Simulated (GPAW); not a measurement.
# Li on a Na site in NaTaO3: the Li K absorption edge, part 3 of 3

What would an atomic-resolution core-loss or X-ray measurement see at and around this defect? System: Li on a Na site in NaTaO3.

GPAW 26.7.0; X-ray absorption from dipole matrix elements to empty bands, plane-wave PAW PBE.

So far. Step 5 (Spectrum with XCH, Li atom 5): Main maxima below 24 eV (height): 1.8 eV (2.93), 4.2 eV (4.29) and 16.8 eV (0.86). A K edge sees empty p states on the absorber. Step 5 (Spectrum with XCH, Li atom 5): The total-energy difference is 60.27 eV. One term is added: -3.34 eV, since the hole is spin-paired here and a spin-polarised one costs that much less in the free atom (computed apart). The photon energy is then 56.93 eV. The tabulated edge of the element is 54.7 eV.

### Step 7. Spectrum with XCH, O atom 15

The holes are 6.8 Å apart. The excited electron is kept in the cell, where it fills the lowest empty states and screens the hole. After the field has converged, empty bands are computed with the density fixed and the dipole matrix elements are summed.

The absorber has 1 Ta at 1.96 Å, 1 Ta at 2.11 Å and 1 Li at 2.17 Å (distorted T-shaped; 2.2 Å from the defect atom).

xas.py

```python
import numpy as np
from ase import Atoms
from ase.parallel import parprint, paropen
from gpaw import GPAW, PW, FermiDirac, Mixer, MixerDif, setup_paths
from gpaw.test import gen
setup_paths.insert(0, '.')
gen('O', name='fch1s', xcname='PBE', corehole=(1, 0, 1), write_xml=True)
from gpaw.mpi import world
world.barrier()

atoms = Atoms('Ta4LiNa3O12',
    cell=[[5.5503, 0, 3.9335],
     [0, 5.5503, 3.9335],
     [0, -5.5503, 3.9335]],
    scaled_positions=[[0.5039057, 0.9961724, 0.5036049],
     [0.5056511, 0.4920981, 0.997882],
     [0.00893, 0.9964645, 0.9993163],
     [0.0080401, 0.4930088, 0.495674],
     [0.521987, 0.0073491, 0.0159062],
     [0.5072675, 0.4937851, 0.4970007],
     [0.0015328, 0.4994993, 0.9994925],
     [0.0064279, 0.9946248, 0.4961305],
     [0.7891661, 0.9639628, 0.2543051],
     [0.7918777, 0.4485045, 0.7416521],
     [0.7006035, 0.7959104, 0.5883756],
     [0.6988084, 0.2062034, 0.0012905],
     [0.1997073, 0.0414562, 0.742348],
     [0.2010168, 0.5521009, 0.2545263],
     [0.2946417, 0.2063267, 0.4049898],
     [0.2917547, 0.7944562, 0.9967684],
     [0.4523101, 0.2973332, 0.7466244],
     [0.5363697, 0.7093274, 0.2504801],
     [0.9472753, 0.297432, 0.2525407],
     [0.0381438, 0.7099643, 0.7491986]],
    pbc=True)
atoms.calc = calc = GPAW(legacy_gpaw=True, mode=PW(450, force_complex_dtype=True), xc='PBE', setups={14: 'fch1s'},
    kpts={'size': (2, 2, 2), 'gamma': True}, occupations=FermiDirac(0.04),
    charge=-1, mixer=Mixer(0.1, 5, 50), maxiter=150,
    convergence={'density': 0.0001, 'eigenstates': 1e-6}, txt='scf.txt')
energy = atoms.get_potential_energy() + calc.get_reference_energy()
ef = calc.get_fermi_level()
out = dict(energy=energy, fermi=ef, forces=atoms.get_forces().tolist())
parprint(f'all-electron energy {energy:.4f} eV, Fermi level {ef:.4f} eV')
ev = np.array([[calc.get_eigenvalues(k, s) for k in range(len(calc.get_ibz_k_points()))] for s in range(calc.get_number_of_spins())])
out['homo'], out['lumo'], out['counts'] = ev[ev < ef].max(), ev[ev > ef].min(), sorted(set((ev < ef).sum((0, 2)).tolist()))
out['filled'] = (ev[:, 0] < ef).sum(1).tolist()

from ase.units import Ha
from gpaw.xas import dipole_matrix_elements
nb = int(calc.get_number_of_electrons() / 2) + 135
top, nb = nb, nb + 8 + nb // 12
nscf = calc.fixed_density(kpts={'size': (3, 3, 3), 'gamma': True}, nbands=nb,
    convergence={'bands': top, 'eigenstates': 5e-3}, maxiter=60, txt='nscf.txt')
cell = atoms.cell.array
ops = [cell.T @ U.T @ np.linalg.inv(cell.T) for U in nscf.wfs.kd.symmetry.op_scc]
filled = [73]  # bands filled in the ground state, by spin
E = np.arange(-6, 28, 0.1)
fwhm = np.interp(E, [4, 25], [0.9, 3.5])
Y, X, zero, highest = 0, 0, 1e9, 1e9
for spin in range(nscf.get_number_of_spins()):
    wfs = nscf.wfs
    mine = wfs.bd.get_slice()  # this rank's bands
    A = dipole_matrix_elements(wfs.setups[14])
    eps = np.zeros((wfs.kd.nibzkpts, nb))
    d = np.zeros((3, A.shape[1], wfs.kd.nibzkpts, nb), complex)
    for kpt in wfs.kpt_u:
        if kpt.s == spin and 14 in kpt.P_ani:
            eps[kpt.k, mine] = kpt.eps_n * Ha
            d[:, :, kpt.k, mine] = (kpt.weight * wfs.nspins / 2) ** 0.5 * np.inner(A, kpt.P_ani[14])
    world.sum(eps)
    world.sum(d)
    T = np.einsum('amkn,bmkn->abkn', d, d.conj()).real
    T = sum(np.einsum('ai,ijkn,bj->abkn', R, T, R) for R in ops) / len(ops)
    empty = np.ones_like(eps, bool) & (np.arange(nb) >= filled[spin])
    zero, highest = min(zero, eps[empty].min()), min(highest, eps[:, top - 1].min())
    lines = [(eps, T, empty)] if spin == 0 else lines + [(eps, T, empty)]
for eps, T, empty in lines:
    f = np.einsum('aakn->akn', T).reshape(3, -1)
    x = eps.ravel() - zero
    w = np.interp(x, E, fwhm) / 2.35482
    g = np.exp(-0.5 * ((E[:, None] - x) / w) ** 2) / (w * (2 * np.pi) ** 0.5)
    Y = Y + (f * empty.ravel()) @ g.T
    X = X + (f * ~empty.ravel()) @ g.T
out.update(E=E.round(2).tolist(), xas=Y.tolist(), xes=X.tolist(), zero=zero, valid=highest - zero, nk=len(eps), nb=nb)
for i in range(0, len(E), 10):
    parprint(f'{E[i]:7.2f}', *(f'{v:10.3e}' for v in Y[:, i]))
import json
with paropen('out.json', 'w') as f:
    json.dump(out, f)
```

Run with:

```console
$ OMP_NUM_THREADS=1 mpirun -n 4 gpaw python xas.py
```

Numbers of over 12 decimals in the logs are rounded to 6 here.

What it wrote:

```text
Input parameters:
  charge: -1
  convergence: {density: 0.0001,
                eigenstates: 1e-06}
  kpts: {gamma: True,
         size: (2, 2, 2)}
  maxiter: 150
  mixer: {backend: pulay,
          beta: 0.1,
          method: separate,
          nmaxold: 5,
          weight: 50}
  mode: {ecut: 450.000000,
         force_complex_dtype: True,
         name: pw}
  occupations: {fixmagmom: False,
[...]
*p    :    -0.062351
*d    :     0.000000
--------------------------------

Diagonalizing with gridspacing h=0.050

state   all-electron     PAW
-------------------------------
2s:      -1.608483    -1.609927
2p:      -1.062351    -1.068630
*d:                   -0.061610
*f:                   -0.013338
-------------------------------
all-electron energy -1734249.3298 eV, Fermi level 6.9473 eV
[...]
26.00  3.829e-05  3.963e-05  5.095e-05
  27.00  4.008e-05  4.244e-05  5.058e-05
[key lines of the parts left out:]
Converged after 18 iterations.
Dipole moment: (-4.431291, 0.557357, -2.313355) |e|*Ang
Free energy:   -165.527819
Fermi level: 6.94731
```

The job ended after 1.9 min (4 MPI ranks of Intel Xeon Platinum 8488C (Sapphire Rapids), shared host; peak memory 0.54 GiB).

The O K spectrum, O atom 15, excited-electron core hole (neutral cell) (energy from the bottom of the conduction band, which holds the excited electron; intensity scaled to a mean of 1 over the first 20 eV):

| E (eV) | isotropic | ε ∥ x | ε ∥ y | ε ∥ z |
| --- | --- | --- | --- | --- |
| -2.0 | 0.00 | 0.00 | 0.00 | 0.00 |
| -0.5 | 0.01 | 0.00 | 0.01 | 0.01 |
| 1.0 | 1.02 | 0.71 | 0.86 | 1.50 |
| 2.5 | 0.73 | 0.56 | 0.67 | 0.98 |
| 4.0 | 0.46 | 0.51 | 0.52 | 0.37 |
| 5.5 | 1.65 | 1.85 | 1.98 | 1.13 |
| 7.0 | 2.03 | 2.57 | 2.43 | 1.09 |
| 8.5 | 1.83 | 2.04 | 1.96 | 1.49 |
| 10.0 | 1.34 | 1.49 | 1.16 | 1.38 |
| 11.5 | 1.24 | 1.33 | 1.42 | 0.97 |
| 13.0 | 0.63 | 0.67 | 0.69 | 0.53 |
| 14.5 | 0.47 | 0.50 | 0.45 | 0.45 |
| 16.0 | 0.41 | 0.38 | 0.36 | 0.48 |
| 17.5 | 0.47 | 0.43 | 0.46 | 0.52 |
| 19.0 | 0.60 | 0.53 | 0.55 | 0.71 |
| 20.5 | 0.69 | 0.59 | 0.58 | 0.88 |
| 22.0 | 0.72 | 0.62 | 0.60 | 0.95 |
| 23.5 | 0.72 | 0.62 | 0.61 | 0.93 |
| 25.0 | 0.73 | 0.64 | 0.64 | 0.90 |
| 26.5 | 0.76 | 0.68 | 0.71 | 0.88 |

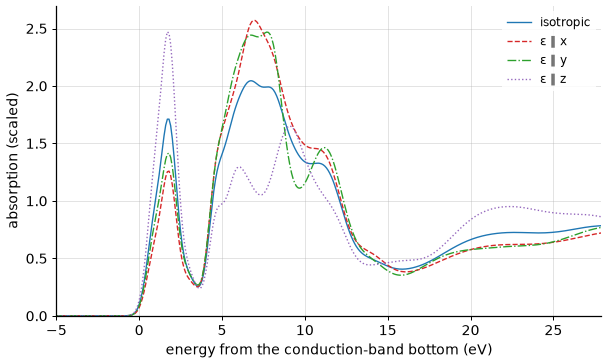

The O K edge, O atom 15, excited-electron core hole (neutral cell): main maxima at 1.8 and 6.7 eV.

Main maxima below 24 eV (height): 1.8 eV (1.71) and 6.7 eV (2.05). A K edge sees empty p states; the first features are O p mixed into the empty d states of the Ta neighbours, and the broad ones above probably into the cations' higher empty bands.

The total-energy difference is 539.08 eV. One term is added: -8.91 eV, since the hole is spin-paired here and a spin-polarised one costs that much less in the free atom (computed apart). The photon energy is then 530.17 eV. The functional leaves an error of a few eV in such absolute values.

### Step 8. Spectrum with XCH, O atom 20

The holes are 6.8 Å apart. The excited electron is kept in the cell, where it fills the lowest empty states and screens the hole. After the field has converged, empty bands are computed with the density fixed and the dipole matrix elements are summed.

The absorber has 1 Ta at 1.99 Å and 1 Ta at 2.01 Å (bent, 165°; 2.9 Å from the defect atom).

Edit xas.py of step 7 so:

```diff
@@ -35,3 +35,3 @@
     pbc=True)
-atoms.calc = calc = GPAW(legacy_gpaw=True, mode=PW(450, force_complex_dtype=True), xc='PBE', setups={14: 'fch1s'},
+atoms.calc = calc = GPAW(legacy_gpaw=True, mode=PW(450, force_complex_dtype=True), xc='PBE', setups={19: 'fch1s'},
     kpts={'size': (2, 2, 2), 'gamma': True}, occupations=FermiDirac(0.04),
@@ -62,3 +62,3 @@
     mine = wfs.bd.get_slice()  # this rank's bands
-    A = dipole_matrix_elements(wfs.setups[14])
+    A = dipole_matrix_elements(wfs.setups[19])
     eps = np.zeros((wfs.kd.nibzkpts, nb))
@@ -66,5 +66,5 @@
     for kpt in wfs.kpt_u:
-        if kpt.s == spin and 14 in kpt.P_ani:
+        if kpt.s == spin and 19 in kpt.P_ani:
             eps[kpt.k, mine] = kpt.eps_n * Ha
-            d[:, :, kpt.k, mine] = (kpt.weight * wfs.nspins / 2) ** 0.5 * np.inner(A, kpt.P_ani[14])
+            d[:, :, kpt.k, mine] = (kpt.weight * wfs.nspins / 2) ** 0.5 * np.inner(A, kpt.P_ani[19])
     world.sum(eps)
```

What it wrote:

```text
Input parameters:
  charge: -1
  convergence: {density: 0.0001,
                eigenstates: 1e-06}
  kpts: {gamma: True,
         size: (2, 2, 2)}
  maxiter: 150
  mixer: {backend: pulay,
          beta: 0.1,
          method: separate,
          nmaxold: 5,
          weight: 50}
  mode: {ecut: 450.000000,
         force_complex_dtype: True,
         name: pw}
  occupations: {fixmagmom: False,
[...]
*p    :    -0.062351
*d    :     0.000000
--------------------------------

Diagonalizing with gridspacing h=0.050

state   all-electron     PAW
-------------------------------
2s:      -1.608483    -1.609927
2p:      -1.062351    -1.068630
*d:                   -0.061610
*f:                   -0.013338
-------------------------------
all-electron energy -1734249.3366 eV, Fermi level 7.0105 eV
[...]
26.00  4.296e-05  4.037e-05  2.541e-05
  27.00  4.260e-05  4.580e-05  2.731e-05
[key lines of the parts left out:]
Converged after 18 iterations.
Dipole moment: (-4.545133, 0.746347, -1.519569) |e|*Ang
Free energy:   -165.531937
Fermi level: 7.01052
```

Elapsed: 1.9 min, on 4 MPI ranks; peak memory 0.54 GiB.

The O K spectrum, O atom 20, excited-electron core hole (neutral cell) (energy from the bottom of the conduction band, which holds the excited electron; intensity scaled to a mean of 1 over the first 20 eV):

| E (eV) | isotropic | ε ∥ x | ε ∥ y | ε ∥ z |
| --- | --- | --- | --- | --- |
| -2.0 | 0.00 | 0.00 | 0.00 | 0.00 |
| -0.5 | 0.00 | 0.00 | 0.00 | 0.00 |
| 1.0 | 0.67 | 0.97 | 0.97 | 0.07 |
| 2.5 | 1.34 | 1.97 | 1.93 | 0.10 |
| 4.0 | 0.24 | 0.23 | 0.26 | 0.22 |
| 5.5 | 1.41 | 1.19 | 0.85 | 2.19 |
| 7.0 | 2.01 | 0.89 | 1.21 | 3.92 |
| 8.5 | 1.66 | 0.64 | 0.94 | 3.40 |
| 10.0 | 1.13 | 1.04 | 1.16 | 1.19 |
| 11.5 | 1.35 | 1.16 | 1.15 | 1.75 |
| 13.0 | 0.83 | 0.82 | 0.60 | 1.05 |
| 14.5 | 0.61 | 0.66 | 0.70 | 0.47 |
| 16.0 | 0.58 | 0.62 | 0.79 | 0.32 |
| 17.5 | 0.58 | 0.78 | 0.70 | 0.27 |
| 19.0 | 0.62 | 0.78 | 0.80 | 0.27 |
| 20.5 | 0.65 | 0.86 | 0.77 | 0.32 |
| 22.0 | 0.63 | 0.91 | 0.65 | 0.33 |
| 23.5 | 0.59 | 0.80 | 0.64 | 0.34 |
| 25.0 | 0.59 | 0.74 | 0.64 | 0.39 |
| 26.5 | 0.64 | 0.73 | 0.73 | 0.45 |

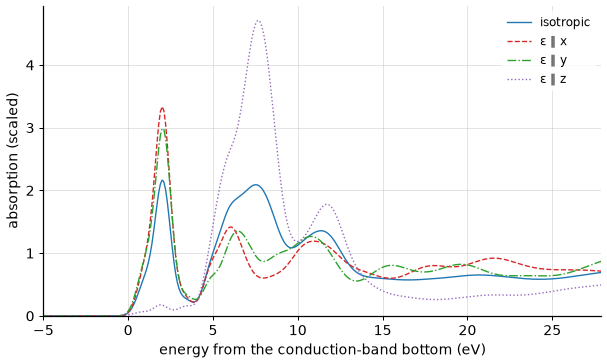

The O K edge, O atom 20, excited-electron core hole (neutral cell): main maxima at 2.0, 7.5 and 11.4 eV.

Main maxima below 24 eV (height): 2.0 eV (2.17), 7.5 eV (2.09), 11.4 eV (1.36) and 20.7 eV (0.65). 

The total-energy difference is 539.08 eV. With the free-atom term of -8.91 eV for this edge, the photon energy is 530.17 eV.

### Step 9. Site by site

| atom | surroundings | onset shift (eV) | energy of the highest intensity below 16 eV |
| --- | --- | --- | --- |
| 15 | 1 Ta at 1.96 Å, 1 Ta at 2.11 Å and 1 Li at 2.17 Å (distorted T-shaped; 2.2 Å from the defect atom) | +0.00 | 6.7 |
| 20 | 1 Ta at 1.99 Å and 1 Ta at 2.01 Å (bent, 165°; 2.9 Å from the defect atom) | -0.01 | 2.0 |

On one energy scale, from the first site's zero:

| E (eV) | atom 15 | atom 20 |
| --- | --- | --- |
| -2.0 | 0.00 | 0.00 |
| -1.0 | 0.00 | 0.00 |
| 0.0 | 0.10 | 0.05 |
| 1.0 | 1.02 | 0.68 |
| 2.0 | 1.54 | 2.16 |
| 3.0 | 0.38 | 0.43 |
| 4.0 | 0.46 | 0.24 |
| 5.0 | 1.41 | 1.01 |
| 6.0 | 1.89 | 1.76 |
| 7.0 | 2.03 | 2.01 |
| 8.0 | 1.98 | 1.98 |
| 9.0 | 1.60 | 1.28 |
| 10.0 | 1.34 | 1.13 |
| 11.0 | 1.32 | 1.33 |
| 12.0 | 1.05 | 1.25 |
| 13.0 | 0.63 | 0.82 |
| 14.0 | 0.50 | 0.63 |
| 15.0 | 0.43 | 0.60 |
| 16.0 | 0.41 | 0.58 |
| 17.0 | 0.44 | 0.58 |
| 18.0 | 0.51 | 0.59 |
| 19.0 | 0.60 | 0.62 |
| 20.0 | 0.66 | 0.65 |
| 21.0 | 0.70 | 0.65 |
| 22.0 | 0.72 | 0.63 |
| 23.0 | 0.73 | 0.60 |
| 24.0 | 0.72 | 0.59 |
| 25.0 | 0.73 | 0.59 |
| 26.0 | 0.75 | 0.62 |
| 27.0 | 0.77 | 0.66 |

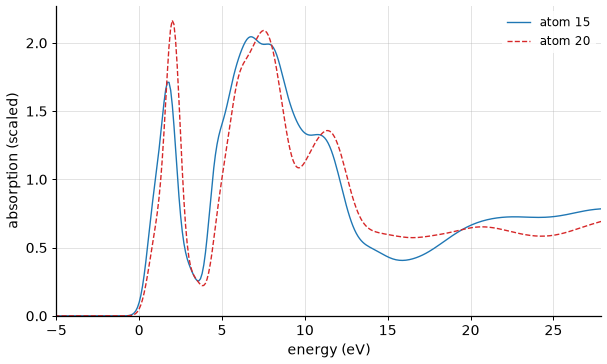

The sites' spectra.

### Step 10. What came out

* absorber and edge: Li K, atom 5 of the ground-state input (counted from 1)
* surroundings: 1 O at 2.09 Å, 1 O at 2.17 Å, 1 O at 2.39 Å and 1 O at 2.47 Å (distorted square planar; the defect atom itself)
* highest intensity below 16 eV: 4.2 eV above the zero, height 4.29
* photon energy of the zero, with the added terms: 56.9 eV (raw 60.3 eV; uncertain by a few eV)

What this shows: The Li K edge of atom 5, with 1 O at 2.09 Å, 1 O at 2.17 Å, 1 O at 2.39 Å and 1 O at 2.47 Å (distorted square planar; the defect atom itself), has its highest intensity of the first 16 eV at 4.2 eV above the zero, near 61 eV in photon energy (uncertain by a few eV), 4.3 times the mean level of the first 20 eV (Gaussian full width 0.9 eV up to 4 eV, rising linearly to 3.5 eV at 25 eV). The O K spectra of the 2 sites differ in shape by up to 16 % r.m.s. after the best shift, and their zeros spread over 0.01 eV. At the Li K edge of atom 5 polarisation matters most near 1.9 eV, where the curves differ by 2.5 on this scale. In so small a cell the defects form an ordered array, and no site is far from one. The mesh is coarse (0.38 Å⁻¹ between points), so small maxima may be mesh ripples.

[Banner, clock and machine lines of the logs are left out without a mark of their own.]

[Logs are printed without paths, hosts, clocks, repeated set-up lines and the standing remarks that a program may print on its own settings, such as how far it seeks lower states.]

[Hosts, paths, dates, database ids (printed as entryN), source tags and the programs' standing remarks are cut or masked in the printed files.]

[Lists of maxima count a maximum above −3 eV only where it reaches 4 % of the highest in the window and stands out from its surroundings by 2 % of it (1.5 % where it reaches 55 %); shoulders and weaker maxima are passed over, and of the rest the first, up to two pre-edge ones and the few strongest are named.]
